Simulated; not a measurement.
## The (211) face of bcc Ta (12-atom slab): surface electronic structure

Wanted: the bands by layer, the work function or ionisation potential, and valence spectra of the (211) face of bcc Ta (12-atom slab).

Method: DFT, PBEsol, plane-wave PAW, default files, scalar-relativistic, in the first sound run; inputs show where later runs differ.

## Step 1: The starting structure

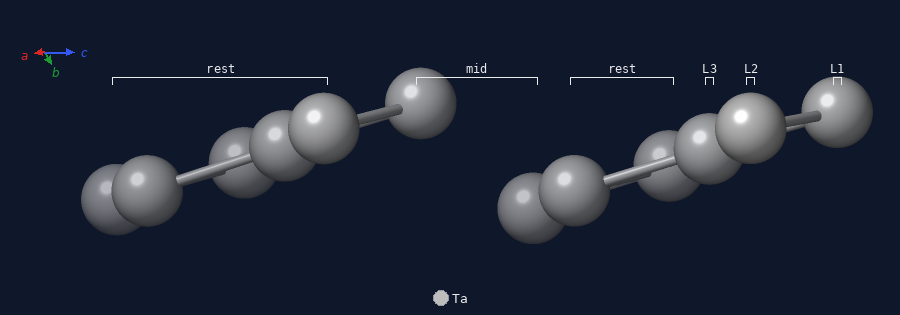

Start, viewed from the side, with the c axis across the page; tantalum light grey.

The cell holds 12 atoms: 12 Ta. Its edges and angles: a = 5.477 Å, b = 7.385 Å, c = 28.831 Å, α = 90.0°, β = 90.0°, γ = 160.7°. It derives from Ta. How the cell was made: stoichiometric; both faces alike. Regions: L1, 1 atom (1 Ta); L2, 1 atom (1 Ta); L3, 1 atom (1 Ta); mid, 2 atoms (2 Ta); rest, 7 atoms (7 Ta). Vacuum lies along c.

## Step 2: Layer-resolved bands, DOS and potential

The main run: bands along the zone's path, each state's share in the top and middle regions, the DOS and the planar potential.

The input, input.yaml:

```yaml
crystal:
  lattice:
    - [5.4766761838, 0.0, 0.0]
    - [-6.970315143, 2.4391022067, 0.0]
    - [0.0, 0.0, 28.8309092157]
  atoms:
    - { symbol: Ta, position: [0.1349789805, 0.1349789805, 0.7477548002] }
    - { symbol: Ta, position: [0.7325138196, 0.2325138196, 0.7086679493] }
    - { symbol: Ta, position: [0.4224802959, 0.4224802959, 0.661579944] }
    - { symbol: Ta, position: [0.0852048958, 0.5852048958, 0.6154520827] }
    - { symbol: Ta, position: [0.75, 0.75, 0.570146824] }
    - { symbol: Ta, position: [0.416666667, 0.916666667, 0.523382275] }
    - { symbol: Ta, position: [0.083333333, 0.083333333, 0.476617725] }
    - { symbol: Ta, position: [0.75, 0.25, 0.429853176] }
    - { symbol: Ta, position: [0.4147951042, 0.4147951042, 0.3845479173] }
    - { symbol: Ta, position: [0.0775197041, 0.5775197041, 0.338420056] }
    - { symbol: Ta, position: [0.7674861804, 0.7674861804, 0.2913320507] }
    - { symbol: Ta, position: [0.3650210195, 0.8650210195, 0.2522451998] }
kpoints:
  mp_grid: { grid: [20, 20, 1] }
scf:
  occupations: { method: fermi_dirac, width: 0.05 }
  n_extra_bands: 13
hamiltonian:
  xc: pbesol
  pseudopotentials: { kind: paw }
output:
  forces: true
  write_potential: true
  volumetric_format: []
  dos:
    projected: true
    de: 0.05
    e_range: [-30, 12]
    method: { smearing: { sigma: 0.15, scheme: gaussian } }
  eigenstates:
    kpoints:
      - [0.5, 0.0, 0.0]
      - [0.45, 0.0, 0.0]
      - [0.4, 0.0, 0.0]
      - [0.35, 0.0, 0.0]
      - [0.3, 0.0, 0.0]
      - [0.25, 0.0, 0.0]
      # [... 28 more points ...]
      - [0.25, -0.25, 0.0]
      - [0.375, -0.375, 0.0]
    e_range: [-8.0, 4.0]
    unfold:
      supercell_matrix: [[1, 0, 0], [0, 1, 0], [0, 0, 1]]
      layers:
        axis: 3
        edges: [0.113505, 0.314876, 0.437368, 0.562632, 0.685123, 0.886494]
```

Started as:

```console
$ dft run input.yaml --threads 8 --pin off --max-ram 20480MiB --backend cpu --events-out ev --progress --plain --runs-dir out
```

Numbers of over 12 decimals in the logs are rounded to 6 here.

The log of the run:

```text
basis.fft_grid_basis auto: the FFT boxes are laid along the combinations [[1, 1, 0], [-2, -1, 0], [0, 0, 1]] of the cell's own vectors, 2.860, 4.671 and 28.831 Å long. The dense box has 20×32×200 points. Along the cell's own vectors, as sized, it would have 40×50×200, 3.12 times as many. basis.fft_grid_basis: typed keeps the cell's own vectors: state it where this run's energies or levels are differenced outside the  [...]
scf.n_extra_bands = 13 over 78 filled bands (N_el = 156.0): the run solves 91 bands
Engine: dft, aarch64-unknown-linux-gnu
Pseudopotentials: kind: paw
Pseudopotential: Ta, paw, valence charge 13, recommended cutoff 420 eV (normal), Ta.paw
Functional definition: PBEsol
  exchange = pbesol_x
  correlation = pbesol_c
Crystal: 12 atoms, lattice volume = 385.128 Å³
Basis set: ecut = 420 eV, 7543 PW (Γ), FFT grids on a1+a2, −2a1−a2, a3, exchange–correlation on 40×64×400 points (8 copies of the dense FFT grid, shifted against one another)
Bands: 91, of which v1, the nominal top of the filled ones, is band 78 counted from 1 (77 counted from 0)
Symmetry: 4 space group operations
Space group: P21/m (ITA 11), of the structure as read, at distance tolerance 7.3e-5 Å
k-points: 121 of 400
Non-local potential: Ta, projectors of the file, l = 0: 3, l = 1: 2, l = 2: 2, l = 3: 1
PAW form: soft (Blöchl's): semilocal exchange-correlation on the pseudo side does not see the compensation charge
PAW frozen core: Ta, regenerated for the run's functional, and the local potential with it (the file was generated under x = pbe(κ = 0.804, μ = 0.219515), c = pbe(β = 0.066725))
PAW one-centre angular grid: Ta, 590 points (default); XC on 64 Gauss nodes
Initial density: superposition of atomic densities (neutral atoms: chi_scale 0, normalization atom), corrected by the library's trained network
Initial wavefunctions: pseudopotential atomic-orbital guess
Functional: x = pbesol(κ = 0.804, μ = 0.123457), c = pbesol(β = 0.046)
SCF iter   1: F=—  HF=-117673.481609 eV  |F-HF|=—  |Δ(HF+E_count)|=         —  Δρ=1.21e-2  dr2=2.89e1  ethr=1.77e-3  ⟨swp⟩=9.4  Hψ=52340  notcnv=0  defer=71
preconditioner: auto → LDOS  [metal: Δε(μ)=0.006 eV  Ē_g=3.638 eV  σ=0.050 eV  W_gap=0.03  n_scr=68 (ndim 8)  ℏωp=14.7 eV  f_vac=0.389  D(μ)=13.80/eV (n_scr^D=82)  β→1.0]
SCF iter   2: F=—  HF=-117673.124659 eV  |F-HF|=—  |Δ(HF+E_count)|=   3.57e-1  Δρ=4.15e-3  dr2=1.21e0  ethr=1.77e-3  ⟨swp⟩=3.9  Hψ=15046  notcnv=0  defer=196
SCF iter   3: F=—  HF=-117673.107282 eV  |F-HF|=—  |Δ(HF+E_count)|=   1.74e-2  Δρ=9.59e-4  dr2=6.49e-2  ethr=7.75e-4  ⟨swp⟩=2.4  Hψ=11809  notcnv=0  defer=203
SCF iter   4: F=—  HF=-117673.106255 eV  |F-HF|=—  |Δ(HF+E_count)|=   1.03e-3  Δρ=2.04e-4  dr2=7.26e-4  ethr=4.16e-5  ⟨swp⟩=2.0  Hψ=14453  notcnv=0  defer=203
SCF iter   5: F=—  HF=-117673.106246 eV  |F-HF|=—  |Δ(HF+E_count)|=   8.19e-6  Δρ=8.54e-5  dr2=1.98e-4  ethr=4.66e-7  ⟨swp⟩=2.5  Hψ=15266  notcnv=0  defer=203
SCF iter   6: F=—  HF=-117673.106251 eV  |F-HF|=—  |Δ(HF+E_count)|=   4.63e-6  Δρ=2.88e-5  dr2=1.40e-5  ethr=1.27e-7  ⟨swp⟩=1.8  Hψ=11862  notcnv=0  defer=203
SCF iter   7: F=—  HF=-117673.106054 eV  |F-HF|=—  |Δ(HF+E_count)|=   1.97e-4  Δρ=8.57e-6  dr2=1.16e-6  ethr=9.01e-9  ⟨swp⟩=2.2  Hψ=14881  notcnv=0  defer=203
SCF iter   8: F=-117673.106055 eV  HF=-117673.106055 eV  |F-HF|=1.96e-8  |Δ(HF+E_count)|=   1.91e-7  Δρ=2.66e-6  dr2=8.82e-8  ethr=6.41e-11  ⟨swp⟩=26.3  Hψ=105163  notcnv=0
SCF 1 converged in 8 iterations: F = -117673.106055 eV  dr2 = 8.82e-8
  greatest PAW one-centre occupation: 1.000 electrons in one spin orbital (limit 2), on the Ta atom at site 9 (counted from 0), in its partial waves of l = 0
NSCF: frozen V_eff on 36 k-points
WARN: The output density's exchange-correlation potential varies sharply where the density is thin. Do not read a vacuum level from v_tot or v_xc, or from such a field of the output density. On a cell that repeats whose density bears no net charge and no dipole along the vacuum's axis use v_es (v_loc + v_h of the components); under efield.dipole_correction with no amplitude use v_es + v_field, which holds any externa [...]
SCF converged after 8 iterations
Free energy (F): -117673.106055 eV
Harris-Foulkes:  -117673.106055 eV  (|F-HF|=1.96e-8)
Internal energy: -117672.967234 eV  (E = F + TS)
E sigma→0 (E₀):  -117673.036645 eV
Entropy (-TS):   -0.138820 eV (-11.568 meV/atom)
Fermi energy:    8.713089 eV
--- Per-component energies (eV) ---
  E_band       = -2795.642482
  E_kinetic    = 4390.071022
  E_local      = -167363.144178  (includes V_loc(G=0)·N_el)
  E_nonlocal   = 214.734320
  E_hartree    = 81891.894711
  E_xc         = -2598.572220
  E_vxc        = -2438.929649  (∫ρ·V_xc dr)
  E_paw        = -99270.980645  (= ΣΔE_a)
  E_vpaw       = -1382.137688  (= ΣTr[D̂ρ^β])
  E_aug_tail   = 0.001680  (compensation charges beyond the density's cutoff)
  E_ewald      = 65060.464319
  E_core_change = 2.563758  (= ΣΔE_core)
  E_smearing   = -0.138820  (= −TS)
  E_closure    = -0.000000  (closes the sum)
  Σ components = -117673.106055   (vs F -117673.106055, Δ=0.00e0)
--- Forces (eV/Å), atoms counted from 1 ---
  atom   1  Ta    -0.00412270     0.00673235    -0.01205827
  atom   2  Ta     0.00359763    -0.00587491     0.01242442
  atom   3  Ta    -0.00136302     0.00222581     0.00284406
  atom   4  Ta    -0.00212770     0.00347452     0.00364247
  atom   5  Ta     0.01621423    -0.02647772    -0.18870565
  atom   6  Ta     0.00953880    -0.01557680     0.01390367
  atom   7  Ta    -0.00953880     0.01557680    -0.01390367
  atom   8  Ta    -0.01621423     0.02647772     0.18870565
  atom   9  Ta     0.00212770    -0.00347452    -0.00364247
  atom  10  Ta     0.00136302    -0.00222581    -0.00284406
  atom  11  Ta    -0.00359763     0.00587491    -0.01242442
  atom  12  Ta     0.00412270    -0.00673235     0.01205827
  max |Σ_I F_I| component: 6.94e-18 eV/Å
--- Band table (eV; the first three rows and the last of 121) ---
  k-point 0: bands = [... 74 lower, 8.4252, 8.6474, 8.7310, 8.8929, 8.9940, 9.0405, 9.2268, 9.3953, ... 9 higher]
  k-point 1: bands = [... 74 lower, 8.4821, 8.6269, 8.7214, 8.9077, 8.9601, 9.0558, 9.2370, 9.3417, ... 9 higher]
  k-point 2: bands = [... 74 lower, 8.5314, 8.5846, 8.7581, 8.8333, 8.8882, 9.0311, 9.1445, 9.1873, ... 9 higher]
  k-point 120: bands = [... 74 lower, 8.3087, 8.3087, 8.3648, 8.3648, 8.5996, 8.5996, 9.0040, 9.0040, ... 9 higher]
```

It took 52 s on 8 threads of Arm Neoverse V2, shared host; peak memory 3.4 GiB; 6.7 min of CPU time.

In the SCF lines HF is the Harris–Foulkes energy and dr2 the Hartree energy of the density residual, in eV; the loop may stop once dr2 is under the threshold and the program's other checks hold. Hψ counts applications of the Hamiltonian.

Numbers from this step:

```yaml
free_energy: -117673.1061 eV
energy_at_zero_smearing: -117673.0366 eV
smearing_term_ts: 0.1388 eV
fermi_energy: 8.713 eV
symmetry_operations: 4
zero_of_energy: Fermi level
share_of_occupied_states_in_no_projected_shell: 0.016 of the occupied states in the window
dos_at_the_fermi_level: 16.84 states/eV/cell
work_function_upper_face: 4.037 eV
work_function_lower_face: 4.037 eV
```

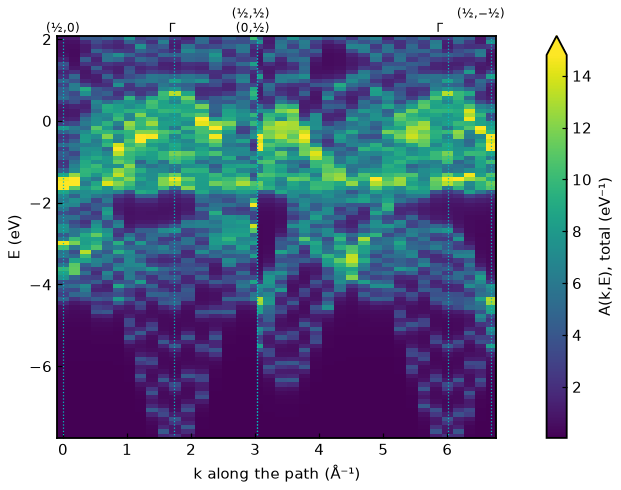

A(k,E), total over k along the path and E. Zero: Fermi level.

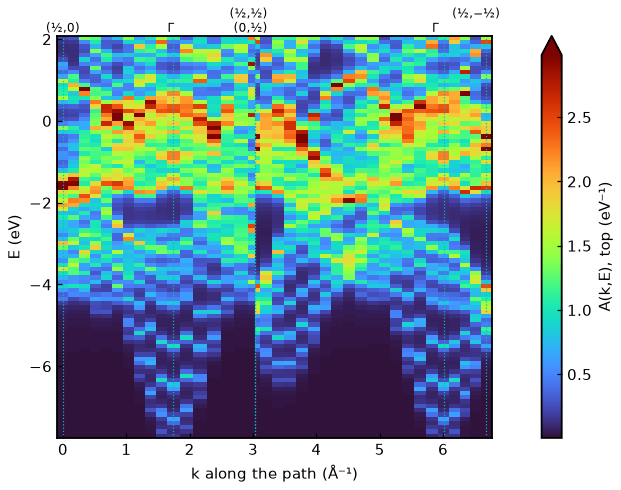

A(k,E), top over k along the path and E. Zero: Fermi level.

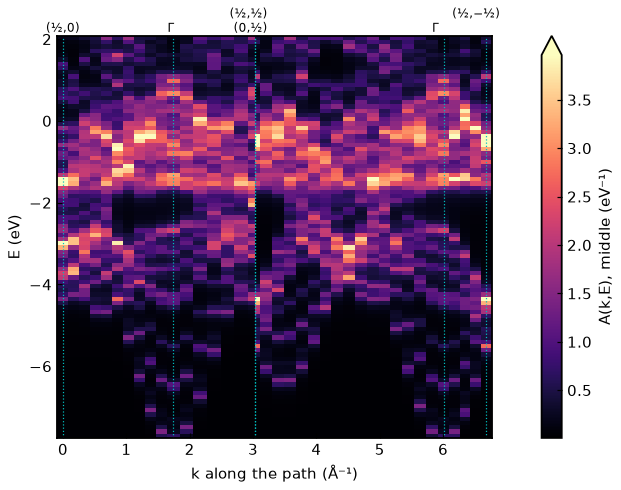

A(k,E), middle over k along the path and E. Zero: Fermi level.

Peaks of A(k,E) at the labelled points: for each region the eleven nearest the zero at most, each over 6 % of that point's highest, and the highest may be left out; weight and spread sum the levels within three half widths or 0.3 eV, so near peaks share levels. Peaks of the spectral function, the first 40 of 155 rows:

| point | weight on | E (eV) | A (1/eV) | weight near the peak | rms spread of levels (eV) |
| --- | --- | --- | --- | --- | --- |
| (½,0) | total | -2.1 | 6.998 | 3 | 0.167 |
| (½,0) | total | -2.02 | 7.276 | 3 | 0.134 |
| (½,0) | total | -1.54 | 25.86 | 10 | 0.117 |
| (½,0) | total | -0.84 | 5.132 | 2 | 0.132 |
| (½,0) | total | -0.58 | 5.061 | 2 | 0.132 |
| (½,0) | total | -0.2 | 8.325 | 2 | 0.01 |
| (½,0) | total | 0.56 | 5.074 | 2 | 0.089 |
| (½,0) | total | 0.72 | 5.292 | 3 | 0.174 |
| (½,0) | total | 0.96 | 4.781 | 2 | 0.123 |
| (½,0) | total | 1.36 | 4.415 | 1 | 0 |
| (½,0) | top | -2.1 | 2.136 | 0.883 | 0.148 |
| (½,0) | top | -2.02 | 2.196 | 0.828 | 0.111 |
| (½,0) | top | -1.58 | 4.994 | 1.792 | 0.118 |
| (½,0) | top | -1.32 | 1.594 | 1.66 | 0.101 |
| (½,0) | top | -0.84 | 0.683 | 0.228 | 0.131 |
| (½,0) | top | -0.58 | 0.594 | 0.228 | 0.131 |
| (½,0) | top | -0.2 | 1.486 | 0.357 | 0.01 |
| (½,0) | top | 0.56 | 1.519 | 0.539 | 0.088 |
| (½,0) | top | 0.72 | 1.274 | 0.913 | 0.185 |
| (½,0) | top | 0.98 | 1.66 | 0.592 | 0.118 |
| (½,0) | top | 1.36 | 0.779 | 0.165 | 0 |
| (½,0) | middle | -2.4 | 1.088 | 0.65 | 0.161 |
| (½,0) | middle | -2 | 1.017 | 0.424 | 0.126 |
| (½,0) | middle | -1.78 | 1.6 | 1.146 | 0.169 |
| (½,0) | middle | -1.5 | 6.152 | 2.116 | 0.115 |
| (½,0) | middle | -0.84 | 1.587 | 0.67 | 0.132 |
| (½,0) | middle | -0.58 | 1.628 | 0.67 | 0.132 |
| (½,0) | middle | -0.2 | 1.708 | 0.406 | 0.01 |
| (½,0) | middle | 0.56 | 0.896 | 0.346 | 0.089 |
| (½,0) | middle | 0.72 | 0.858 | 0.385 | 0.132 |
| (½,0) | middle | 1.36 | 1.117 | 0.267 | 0 |
| Γ | total | -1.44 | 14.57 | 6 | 0.085 |
| Γ | total | -0.78 | 11.97 | 7 | 0.175 |
| Γ | total | -0.6 | 8.89 | 5 | 0.133 |
| Γ | total | -0.3 | 10.23 | 4 | 0.157 |
| Γ | total | 0 | 8.662 | 6 | 0.216 |
| Γ | total | 0.3 | 10.52 | 5 | 0.164 |
| Γ | total | 0.52 | 8.023 | 6 | 0.173 |
| Γ | total | 0.68 | 13.73 | 5 | 0.149 |
| Γ | total | 1 | 8.47 | 2 | 0.026 |

The DOS has structure finer than the step of the table below, so its rows give means over 1 eV, whole bins alone (the curve runs from -9.62 to 1.77 eV). Peaks (eV: height): total -2.9: 12.2, -1.4: 22.4, -0.3: 19.1; Ta 5d -2.9: 10.3, -1.4: 21.5; Ta 6s -4.3: 2.88, -0.2: 1.61; Ta 6p* -2.9: 0.273, 0.3: 1.03, 1.0: 1.04.

* holds the states left over by the projection beside any projected weight of its own. Table of DOS by E, zero at the Fermi level; means over each step; values in states/eV/cell:

| E (eV) | total | Ta 5d | Ta 6s | Ta 6p* |
| --- | --- | --- | --- | --- |
| -9 | 0 | 0 | 0 | 0 |
| -8 | 0.102 | 2.1e-4 | 0.101 | 8.5e-4 |
| -7 | 0.711 | 0.0129 | 0.683 | 0.0151 |
| -6 | 1.34 | 0.104 | 1.20 | 0.0434 |
| -5 | 2.61 | 0.669 | 1.85 | 0.0855 |
| -4 | 7.50 | 4.76 | 2.58 | 0.156 |
| -3 | 10.6 | 8.70 | 1.63 | 0.231 |
| -2 | 10.2 | 9.38 | 0.543 | 0.254 |
| -1 | 17.7 | 16.4 | 0.699 | 0.600 |
| 0 | 15.9 | 13.6 | 1.34 | 1.00 |
| 1 | 7.01 | 5.52 | 0.639 | 0.857 |

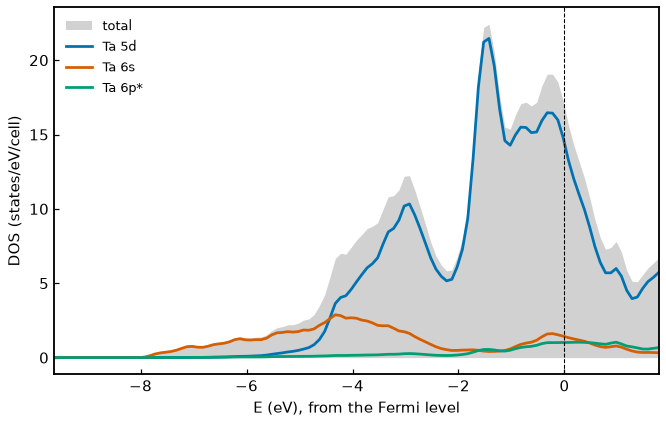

DOS against E.

Sums over each group's atoms; a table of it gives point samples, which can step over narrow peaks. The DOS of the group by E, zero at the Fermi level; 7 of 10 lines; values in states/eV:

| E (eV) | other layers: Ta 5d | middle: Ta 5d | other layers: Ta 6s | layer 1: Ta 5d | layer 2: Ta 5d | layer 3: Ta 5d | middle: Ta 6s |
| --- | --- | --- | --- | --- | --- | --- | --- |
| -9 | 0 | 0 | 0 | 0 | 0 | 0 | 0 |
| -8 | 0 | 0 | 0.0105 | 2.2e-6 | 4.1e-6 | 0 | 0.00472 |
| -7 | 0.00598 | 0.00184 | 0.455 | 0.00101 | 0.00116 | 6.8e-4 | 0.103 |
| -6 | 0.0541 | 0.0168 | 0.665 | 0.00692 | 0.00776 | 0.00689 | 0.231 |
| -5 | 0.310 | 0.0856 | 1.06 | 0.0319 | 0.0386 | 0.0458 | 0.293 |
| -4 | 2.86 | 0.722 | 1.58 | 0.278 | 0.366 | 0.520 | 0.403 |
| -3 | 5.94 | 1.87 | 0.970 | 0.515 | 0.813 | 0.965 | 0.296 |
| -2 | 3.66 | 0.729 | 0.275 | 0.898 | 0.732 | 0.493 | 0.0269 |
| -1 | 8.58 | 2.61 | 0.367 | 1.24 | 1.16 | 1.17 | 0.0758 |
| 0 | 8.28 | 2.19 | 0.796 | 1.87 | 1.15 | 0.816 | 0.218 |
| 1 | 3.30 | 0.701 | 0.397 | 0.857 | 0.484 | 0.386 | 0.0503 |

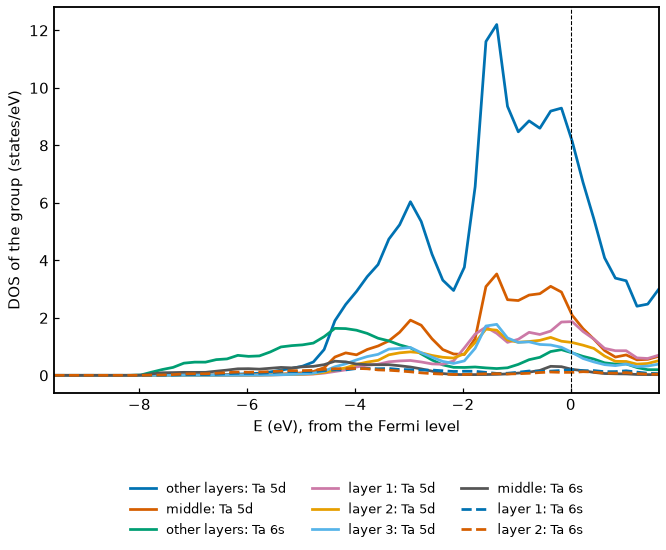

DOS of the group against E.

This run's widths, added to any smearing of the DOS itself: Gaussian 0.15 eV, Lorentzian 0.05 eV plus 0.03 an eV of depth. Table of intensity by binding energy, zero at the Fermi level; values in % of the maximum within 13 eV:

| binding energy (eV) | 21.2 eV | 60 eV | 400 eV | 1486.7 eV | 5414.7 eV |
| --- | --- | --- | --- | --- | --- |
| -1 | 0.729 | 0.748 | 0.747 | 0.738 | 0.756 |
| 0 | 42.0 | 44.7 | 42.7 | 41.9 | 42.7 |
| 1 | 76.2 | 76.8 | 76.6 | 76.3 | 76.8 |
| 2 | 38.3 | 42.3 | 38.7 | 37.7 | 38.0 |
| 3 | 47.4 | 46.0 | 49.4 | 49.1 | 51.2 |
| 4 | 23.7 | 23.5 | 27.1 | 26.1 | 29.5 |
| 5 | 3.75 | 3.87 | 6.15 | 5.38 | 7.82 |
| 6 | 0.955 | 1.09 | 2.56 | 2.03 | 3.67 |
| 7 | 0.321 | 0.402 | 1.25 | 0.948 | 1.90 |
| 8 | 0.153 | 0.164 | 0.293 | 0.249 | 0.396 |
| 9 | 0.102 | 0.105 | 0.132 | 0.123 | 0.154 |

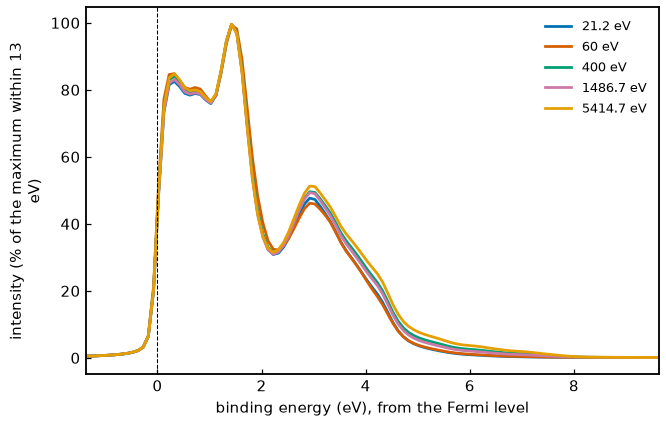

Intensity, plotted against binding energy.

Maxima picked by a test of local sharpness, so broad peaks and shoulders can be missing; peaks within 0.45 eV of a curve's cut are left out. Valence peaks, by row:

| photon energy (eV) | binding energy (eV) | height (% of the maximum within 13 eV) | main shell | its share (%) |
| --- | --- | --- | --- | --- |
| 21.2 | 2.95 | 47.87 | Ta 5d | 99.8 |
| 21.2 | 1.45 | 100 | Ta 5d | 99.87 |
| 21.2 | 0.75 | 79 | Ta 5d | 99.77 |
| 21.2 | 0.3 | 82.69 | Ta 5d | 99.7 |
| 60 | 2.95 | 46.35 | Ta 5d | 99.34 |
| 60 | 1.45 | 100 | Ta 5d | 99.83 |
| 60 | 0.75 | 80.79 | Ta 5d | 99.66 |
| 60 | 0.3 | 85.12 | Ta 5d | 99.55 |
| 400 | 2.95 | 49.82 | Ta 5d | 95.22 |
| 400 | 1.45 | 100 | Ta 5d | 99.08 |
| 400 | 0.75 | 79.8 | Ta 5d | 97.92 |
| 400 | 0.3 | 84.23 | Ta 5d | 97.02 |
| 1487 | 2.95 | 49.53 | Ta 5d | 96.75 |
| 1487 | 1.45 | 100 | Ta 5d | 99.36 |
| 1487 | 0.75 | 79.19 | Ta 5d | 98.55 |
| 1487 | 0.3 | 83.28 | Ta 5d | 97.88 |
| 5415 | 2.95 | 51.54 | Ta 5d | 92.35 |
| 5415 | 1.45 | 100 | Ta 5d | 98.5 |
| 5415 | 0.3 | 84.94 | Ta 5d | 95 |

(Continued in part 2 of 2.)

[Logs are printed without paths, hosts, clocks, repeated set-up lines and the standing remarks that a program may print on its own settings, such as how far it seeks lower states.]

[Hosts, paths, dates, database ids (printed as entryN), source tags and the programs' standing remarks are cut or masked in the printed files.]

[Maps of the electrostatic potential energy from the program leave out the sawtooth potential of an applied field or a dipole correction, so their vacuum need not be flat; work functions include it.]
